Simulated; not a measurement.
# V_Mg-Sb_N in Mg3MoN4 (Pmn2_1), charge −1, part 2 of 2

Aim: the structure, spin and electronic states of V_Mg-Sb_N in Mg3MoN4 (Pmn2_1) with charge −1. The model is a cell of 32 host atoms with 1 site emptied and Sb put on another atom's site.

Plane-wave PAW DFT, PBE; relaxation and single points of a defect supercell at fixed charge in a uniform background.

So far: The starting structure; Relaxing the atoms, PBE.

### 2. Relaxing the atoms, PBE (continued)

Level of this step: plane-wave PAW DFT, PBE; relaxation of all atoms of a defect supercell at fixed charge in a uniform background; PAW set soft_1.

Step by step:

```
step  energy less that of the first step (eV)  largest force component (eV/Å)
   1                                   0.0000                         60.9182
   2                                 -12.5025                         15.8292
   3                                 -18.4662                          5.9166
   4                                 -20.6476                          3.5769
   5                                 -21.6331                          1.7540
   6                                 -22.0098                          1.3671
   7                                 -22.2272                          0.4432
   8                                 -22.3564                          0.4432
   9                                 -22.4524                          0.3262
  10                                 -22.4979                          0.1483
  11                                 -22.4753                          0.2254
  12                                 -22.5136                          0.0903
  13                                 -22.5138                          0.1043
  14                                 -22.5166                          0.0207
  15                                 -22.5167                          0.0206
  16                                 -22.5168                          0.0097
```

Relaxation step 11 was tried and not accepted.

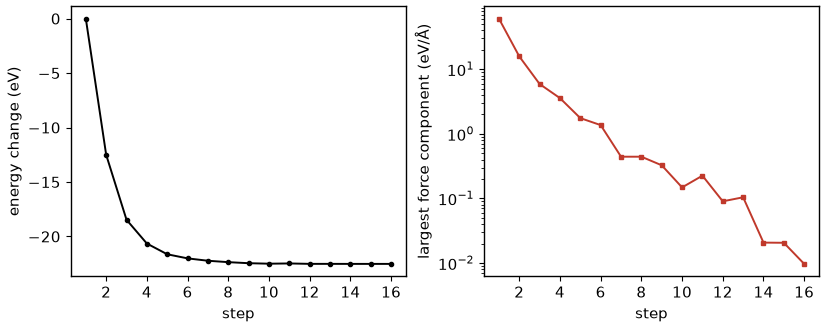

Energy and largest force along the relaxation.

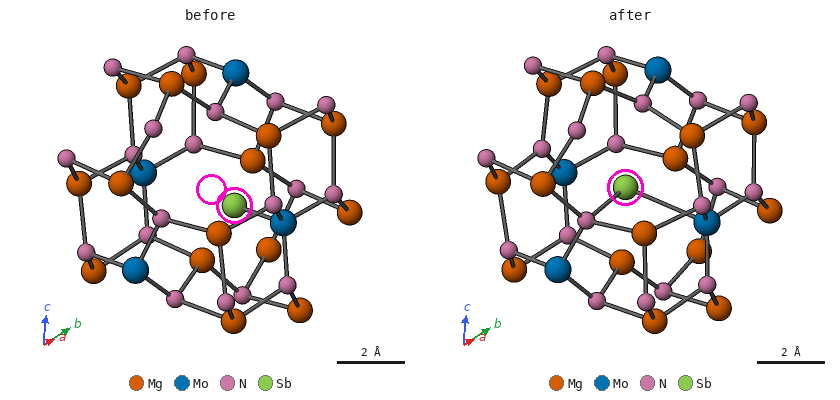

Before and after: the atoms that start within 5 Å of the centre. Sb20, which moves most, is ringed if it is among them. A ring with no atom in it marks the empty centre.

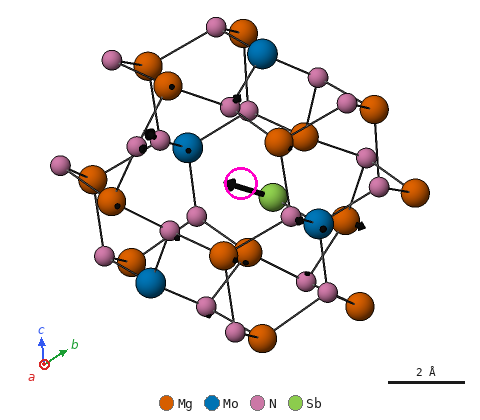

Displacements in the relaxation from the typed sites near the centre, scaled, the mean shift taken out; the longest in the cell stands for 1.32 Å. A ring marks the centre wherever it is empty.

The atoms that moved most (Å, from the sites as typed, ahead of the random displacement, the mean shift of all atoms taken out):

```
atom      dx      dy      dz  length
Sb20  -0.121   1.247  -0.404   1.316
 N16   0.004  -0.024  -0.496   0.497
 Mg9   0.034  -0.121   0.272   0.299
 N30   0.259   0.062   0.131   0.296
 N17   0.010  -0.009   0.283   0.283
 N21  -0.007  -0.251  -0.033   0.254
Mo12  -0.018   0.066   0.151   0.166
 N29  -0.046  -0.068   0.141   0.163
```

The relaxed structure:

```xyz
31
Lattice="0.0000 5.8505 5.2816 6.7655 0.0000 5.2816 6.7655 5.8505 0.0000" Properties=species:S:1:pos:R:3 pbc="T T T"
Mg    8.4639    6.7580    4.4997
Mg    8.5156    6.7918    9.8277
Mg    4.9559    0.9363    4.5169
Mg    5.0300    6.7381    4.5267
Mg    8.4310    4.8226    7.2607
Mg    8.4403   10.7143    7.1480
Mg    5.0746    4.8678    1.8295
Mg    5.0970    4.8219    7.3134
Mg    6.7919    9.6011    4.8152
Mg    3.3709    1.9780    1.8784
Mg   10.1013    7.8279    7.2058
Mo    6.7402    7.8492    2.0064
Mo    6.7358    7.7089    7.0897
Mo   10.1986    3.9089    4.4970
Mo    3.3762    3.8735    4.5169
N     6.7617    3.6950    1.9226
N     6.7682    3.7101    7.9829
N    10.0598    7.9486    5.1108
N     3.3976    7.9472    5.0795
Sb    6.6373    3.1637    4.8791
N     6.7507    7.5159    5.2503
N     3.4211    3.9168    2.6588
N    10.0952    9.7890    7.9125
N     5.1589    6.8740    2.3875
N     5.1502    6.8664    7.6884
N     8.3280    6.8809    2.3764
N     8.3080    6.8723    7.7464
N    11.7731    4.7904    5.0057
N     4.8870    4.7516    5.2036
N     8.8415    4.8816    5.1934
N     1.8398    4.7905    5.0357
```

The largest force component ends at 0.0097 eV/Å, within the tolerance of 0.02 eV/Å. The energy fell by 22.52 eV, counted from the randomly displaced start.

The atoms nearest to the centre after the run:

```
atom  distance (Å)
Sb20         0.306
Mo12         2.545
 Mg2         2.641
 N29         2.664
 Mg3         2.688
 N30         2.894
 N16         3.088
 N17         3.188
```

### 3. Single point

This run also reports how far each state near the gap is spread, and the spin density at the nuclei.

Input file qm1_M1.point/input.yaml:

```yaml
crystal:
  checkpoint: "../qm1_M1.relax.run"
  host: checkpoint
total_charge: -1
basis:
  ecutwfc: 420
  xc_grid: 2
hamiltonian:
  xc: pbe
  pseudopotentials: { kind: paw, paw: { folder: soft_1 } }
kpoints:
  mp_grid: { grid: [1, 1, 1], shift: [0.25, 0.25, 0.25] }
magnetization:
  spin_polarized: true
  initial_magnetization: 1
  spin_locking: { lock_magnetization: hard }
scf:
  occupations: { method: fixed }
  max_iter: 80
output:
  forces: true
  eigenvalues: true
  charged_corrections:
    epsilon: [5.29, 5.03, 5.43]
    static_epsilon: [10.26, 9.29, 11.73]
    defect_position: [0.210826, 0.717461, 0.282539]
  eigenstates: { localisation: true }
  populations: true
  efg: {}
checkpoint:
  read: "../qm1_M1.relax.run"
  write: "../qm1_M1.point.run"
  compress: false
  write_wavefunctions: false
  write_every: 100000
```

Started as:

```
$ dft run input.yaml --threads 4 --pin off --max-ram 15073MiB --backend cpu --events-out ev --progress --plain --runs-dir out
```

Numbers of over 12 decimals in the logs are rounded to 6 here.

What it wrote:

```text
[...]
crystal.checkpoint: the structure is that of <dir>, a `relax` run, at its step 16: its result, under pbe at a charge of -1 e; 31 atoms read, 0 with a starting moment; crystal.structure_sha256 for this input is
Mo, Sb: output.efg is read without spin–orbit coupling, which moves field gradients at and beside such atoms by some per cent and up to a factor of two; PAW files take it under magnetization.noncollinear and magnetization.spin_orbit
[...]
Crystal: 31 atoms, lattice volume = 418.107 Å³
Basis set: ecut = 420 eV, 8169 PW (Γ), exchange–correlation on 108×120×120 points (8 copies of the dense FFT grid, shifted against one another)
Bands: 160, of which v1, the nominal top of the filled ones, is band 129 counted from 1 (128 counted from 0)
Symmetry: 1 space group operations
[...]
k-points: 1
[...]
Stability of the state it starts from, as read at its close in the collinear treatment: not read negative (Ritz values of 1 − χ₀K, real part plus size of imaginary part, from 1.1 to 1.3, by its mixing steps under no symmetry); [...]
Starting moments: Σ|m| = 1 μB on 31 of 31 sites; this step starts from the density that it was given
[...]
SCF iter   1: F=—  HF=-53240.802572 eV  |F-HF|=—  |Δ(HF+E_count)|=         —  Δρ=5.19e-7 (↑5.19e-7 ↓4.90e-7)  dr2=5.00e-9  dr2_m=7.19e-11  M=1.000 μB ∫|m|=1.110 μB  β_m=0.30  ethr=6.15e-12  ⟨swp⟩=3.5  Hψ=797  notcnv=0
[...]
SCF iter   2: F=-53240.802572 eV  HF=-53240.802572 eV  |F-HF|=5.09e-10  |Δ(HF+E_count)|=  1.02e-10  Δρ=3.29e-7 (↑3.22e-7 ↓3.29e-7)  dr2=1.91e-9  dr2_m=4.80e-11  M=1.000 μB ∫|m|=1.110 μB  ethr=1.95e-12  ⟨swp⟩=2.0  Hψ=429  notcnv=0
SCF 1 converged in 2 iterations: F = -53240.802572 eV  dr2 = 1.91e-9
[...]
SCF converged after 2 iterations
[...]
Magnetization: 1.0000 μB (129.0000 up, 128.0000 down)
Absolute magnetization: 1.1122 μB (∫|ρ↑−ρ↓|, with the PAW one-centre terms)
[...]
Per-site moments (μB) at R_I (Å): [(0.00378457, 0.832486), (0.012240, 0.850669), (0.000517468, 0.848097), [... 28 left out ...]
Free energy (F): -53240.802572 eV
[...]
Internal energy: -53240.802572 eV  (E = F + TS)
E sigma→0 (E₀):  -53240.802572 eV
Fermi energy:    9.170864 (↑ 9.170864, ↓ 8.984873) eV
[...]
--- Forces (eV/Å), atoms counted from 1 ---
  atom   1  Mg     0.00107446    -0.00027848    -0.00163663
  atom   2  Mg     0.00114651    -0.00137652     0.00072657
  atom   3  Mg     0.00027956     0.00027609     0.00112420
  [... 8 atoms left out ...]
  atom  12  Mo    -0.00069436     0.00072402    -0.00147084
  atom  13  Mo    -0.00059841    -0.00724202    -0.00088315
  [... 2 atoms left out ...]
  atom  16  N     -0.00023223     0.00332641    -0.00352474
  atom  17  N     -0.00000915    -0.00041561    -0.00524561
  [... 2 atoms left out ...]
  atom  20  Sb    -0.00461504     0.00236690     0.00973982
  [... 6 atoms left out ...]
  atom  27  N     -0.00086433     0.00049920     0.00011668
  [... 1 atom left out ...]
  atom  29  N      0.00167908    -0.00171195     0.00095676
  atom  30  N      0.00084752    -0.00121737     0.00082849
  [... 1 atom left out ...]
  max |Σ_I F_I| component: 5.68e-5 eV/Å
--- PAW observables at the nuclei: V_zz in 10²¹ V/m², potentials from the cell's mean, atoms counted from 1 ---
  [... 2 lines on atoms farther from the defect left out ...]
  atom   2  Mg V_zz =    +2.364242   η = 0.4776   by run symmetry: allowed
            electrostatic potential = -1103.611919 V   contact ρ = 7828.027202 e/Å³   contact ρ_s (e/Å³): all electrons +0.511119, valence +0.504739
  atom   3  Mg V_zz =    +1.814872   η = 0.7866   by run symmetry: allowed
[...]
atom  12  Mo V_zz =   +12.008234   η = 0.1573   by run symmetry: allowed
[...]
atom  13  Mo V_zz =    +7.816007   η = 0.2928   by run symmetry: allowed
[...]
atom  16  N  V_zz =    +0.408544   η = 0.2513   by run symmetry: allowed
[...]
atom  17  N  V_zz =    +1.386168   η = 0.7341   by run symmetry: allowed
[...]
atom  20  Sb V_zz =   +39.205371   η = 0.5524   by run symmetry: allowed
[...]
atom  27  N  V_zz =    +0.549415   η = 0.2818   by run symmetry: allowed
[...]
atom  29  N  V_zz =    +4.125340   η = 0.1145   by run symmetry: allowed
[...]
atom  30  N  V_zz =    -1.489989   η = 0.7570   by run symmetry: allowed
[...]
F Makov-Payne    = n/a  (the rows are of the electrons' constant alone; dft place-levels tells what screens the charge)
[...]
--- Band table (eV) ---
[...]
--- Löwdin populations: 31 sites ---
  site symbol       q [e]    m [muB]
     0     Mg      8.5067     0.0081
     1     Mg      8.5694     0.0347
     2     Mg      8.5742    -0.0003
  [... 8 atoms left out ...]
    11     Mo     13.3396     0.2244
    12     Mo     12.9690     0.0055
  [... 2 atoms left out ...]
    15      N      6.1926    -0.0011
    16      N      6.1966     0.0410
  [... 2 atoms left out ...]
    19     Sb     15.2074     0.2282
  [... 6 atoms left out ...]
    26      N      6.3156     0.0147
  [... 1 atom left out ...]
    28      N      6.0867     0.1028
    29      N      6.0874     0.0185
  [... 1 atom left out ...]
  spilling = 0.007640 (of n_electrons = 257.000000)
```

Run time: 8.8 s. Hardware: 4 threads of Arm Neoverse V1, shared host; peak memory 1 GiB.

From eigenstates.tsv, first k-point; energies on the run's zero. The participation number counts the atoms that a state is spread over, of 31; bands count from 0.

```
spin  band  energy (eV)  occupation  participation  largest share on  share
down   122        7.174        1.00           15.2               N17   0.15
down   123        7.270        1.00           13.6               N30   0.17
down   124        7.383        1.00           12.3               N16   0.15
down   125        7.534        1.00           13.7               N28   0.13
down   126        8.456        1.00            7.6              Sb20   0.22
down   127        8.985        1.00            9.6              Sb20   0.26
down   128        9.569        0.00            9.7              Sb20   0.19
down   129       10.469        0.00            5.5              Mo12   0.40
down   130       10.626        0.00            9.8              Mo12   0.20
down   131       10.863        0.00            8.7              Mo15   0.28
down   132       10.959        0.00            9.9              Mo13   0.26
  up   123        7.244        1.00           13.2               N30   0.18
  up   124        7.369        1.00           12.1               N16   0.16
  up   125        7.512        1.00           13.6               N28   0.13
  up   126        8.368        1.00            7.7              Sb20   0.21
  up   127        8.904        1.00            9.7              Sb20   0.25
  up   128        9.171        1.00            9.7              Mo12   0.19
  up   129       10.378        0.00            6.0              Mo12   0.38
  up   130       10.485        0.00            8.3              Mo12   0.29
  up   131       10.841        0.00            8.8              Mo15   0.28
  up   132       10.929        0.00            9.7              Mo13   0.26
  up   133       11.031        0.00            8.3              Mo13   0.30
```

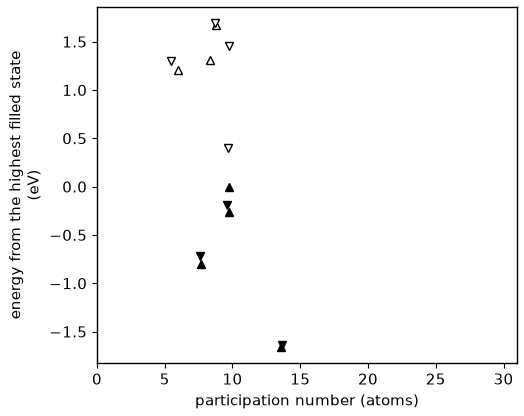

States next to the filling edge at the first k-point: energy against spread. Filled marks are occupied, open marks empty; triangles up and down are the spins.

Under PBE at one point at (¼, ¼, ¼), the highest filled state is spin up, spread over 10 of 31 atoms, and the lowest empty one, 0.40 eV above it, is spin down, spread over 10 of 31 atoms.

Valence electrons by atom (Löwdin), nearest atoms first, with the excess over far atoms of the same element, which can also hold differences between inequivalent host sites (the log counts sites from 0):

```
atom  distance from the centre (Å)  electrons  excess
Sb20                          0.31     15.207       -
Mo12                          2.55     13.340   0.361
 Mg2                          2.64      8.569   0.062
 N29                          2.66      6.087  -0.204
 Mg3                          2.69      8.574   0.067
 N30                          2.89      6.087  -0.203
 N16                          3.09      6.193  -0.098
 N17                          3.19      6.197  -0.094
```

The largest moments in the atoms' spheres: Mo12 0.08, N26 0.08, N29 0.07, Sb20 0.06, N17 0.03, N19 0.02 μB.

Isotropic hyperfine couplings from the contact spin densities (Fermi contact term with core polarisation, no dipolar part), the largest:

```
atom  isotope  distance from the centre (Å)  contact spin density (e/Å³)  A (MHz)
Sb20    121Sb                          0.31                         2.93    468.1
 N29      14N                          2.66                        0.709     34.0
 Mg2     25Mg                          2.64                        0.511    -20.7
Mo12     95Mo                          2.55                       -0.447     19.4
 Mg1     25Mg                          4.25                        0.258    -10.5
Mo14     95Mo                          3.60                        0.167     -7.2
 N18      14N                          3.57                        0.105      5.0
 N30      14N                          2.89                       0.0797      3.8
 Mg4     25Mg                          4.24                       0.0815     -3.3
 Mg5     25Mg                          3.48                       0.0711     -2.9
```

### 4. A series in cutoff

qm1_M1.s0/input.yaml, as its differences from qm1_M1.point/input.yaml of step 3:

```diff
@@ -5,3 +5,3 @@
 basis:
-  ecutwfc: 420
+  ecutwfc: 250
   xc_grid: 2
@@ -26,8 +26,4 @@
     defect_position: [0.210826, 0.717461, 0.282539]
-  eigenstates: { localisation: true }
-  populations: true
-  efg: {}
 checkpoint:
-  read: "../qm1_M1.relax.run"
-  write: "../qm1_M1.point.run"
+  write: "../qm1_M1.s0.run"
   compress: false
```

Single points on the same structure, on Arm Neoverse V1, shared host:

```
setting  threads  energy less the last (eV)  largest force (eV/Å)  SCF cycles   time  peak memory (GiB)
    250        4                    16.7435                 0.175          14    6 s               0.65
    300        4                     3.5220                 0.062          14    7 s               0.75
    350        4                     0.6397                 0.012          15  9.2 s               0.87
    460        4                     0.0171                 0.010          15   13 s                1.1
    520        4                     0.0101                 0.010          15   15 s                1.3
    800        4                     0.0000                 0.011          15   27 s                2.2
```

### 5. What came out

| Property | Result |
| --- | --- |
| charge | −1 |
| total moment | 1.00 μB, locked in the input |
| energy gained in the first finished relaxation of this state as set up | 22.52 eV, from the randomly displaced start |
| largest displacement from the ideal sites | 1.32 Å |
| atoms nearest to the centre | Sb 0.31, Mo 2.55, Mg 2.64, N 2.66, Mg 2.69, N 2.89 Å |
| highest filled state at the first k-point | spin up, spread over 10 of 31 atoms |
| lowest empty state at the first k-point | 0.40 eV above it, spin down, spread over 10 of 31 atoms |
| largest contact hyperfine coupling | 468 MHz (121Sb, Sb20) |

What this shows: At charge −1 the cell relaxes by 22.52 eV from its start (a figure that depends in part on that start) in its first finished relaxation; after the last one (PBE) atoms stand up to 1.32 Å from the ideal sites; at the first k-point the highest filled state is spread over 10 of 31 atoms and the lowest empty one lies 0.40 eV above it. The energy fell by 22.517 eV from the randomly displaced start; against the sites as typed, Sb20 ends farthest off, by 1.32 Å, once the mean shift is taken out. Keep in mind: one k-point off the zone centre stands for the whole zone; the images are only 7.9 Å apart; PBE makes the gap too small and tends to spread out bound carriers; spin–orbit coupling, which can matter with heavy atoms, is left out.

[Logs are printed without paths, hosts, clocks, repeated set-up lines and the standing remarks that a program may print on its own settings, such as how far it seeks lower states.]

[Hosts, paths, dates, database ids (printed as entryN), source tags and the programs' standing remarks are cut or masked in the printed files.]

[A defect's name tells the site on which it was built; relaxed atoms can leave that site.]

[For some hosts the program warned that the k-mesh of the response run may be too coarse for force constants and the static dielectric constant; such warnings are not shown here.]
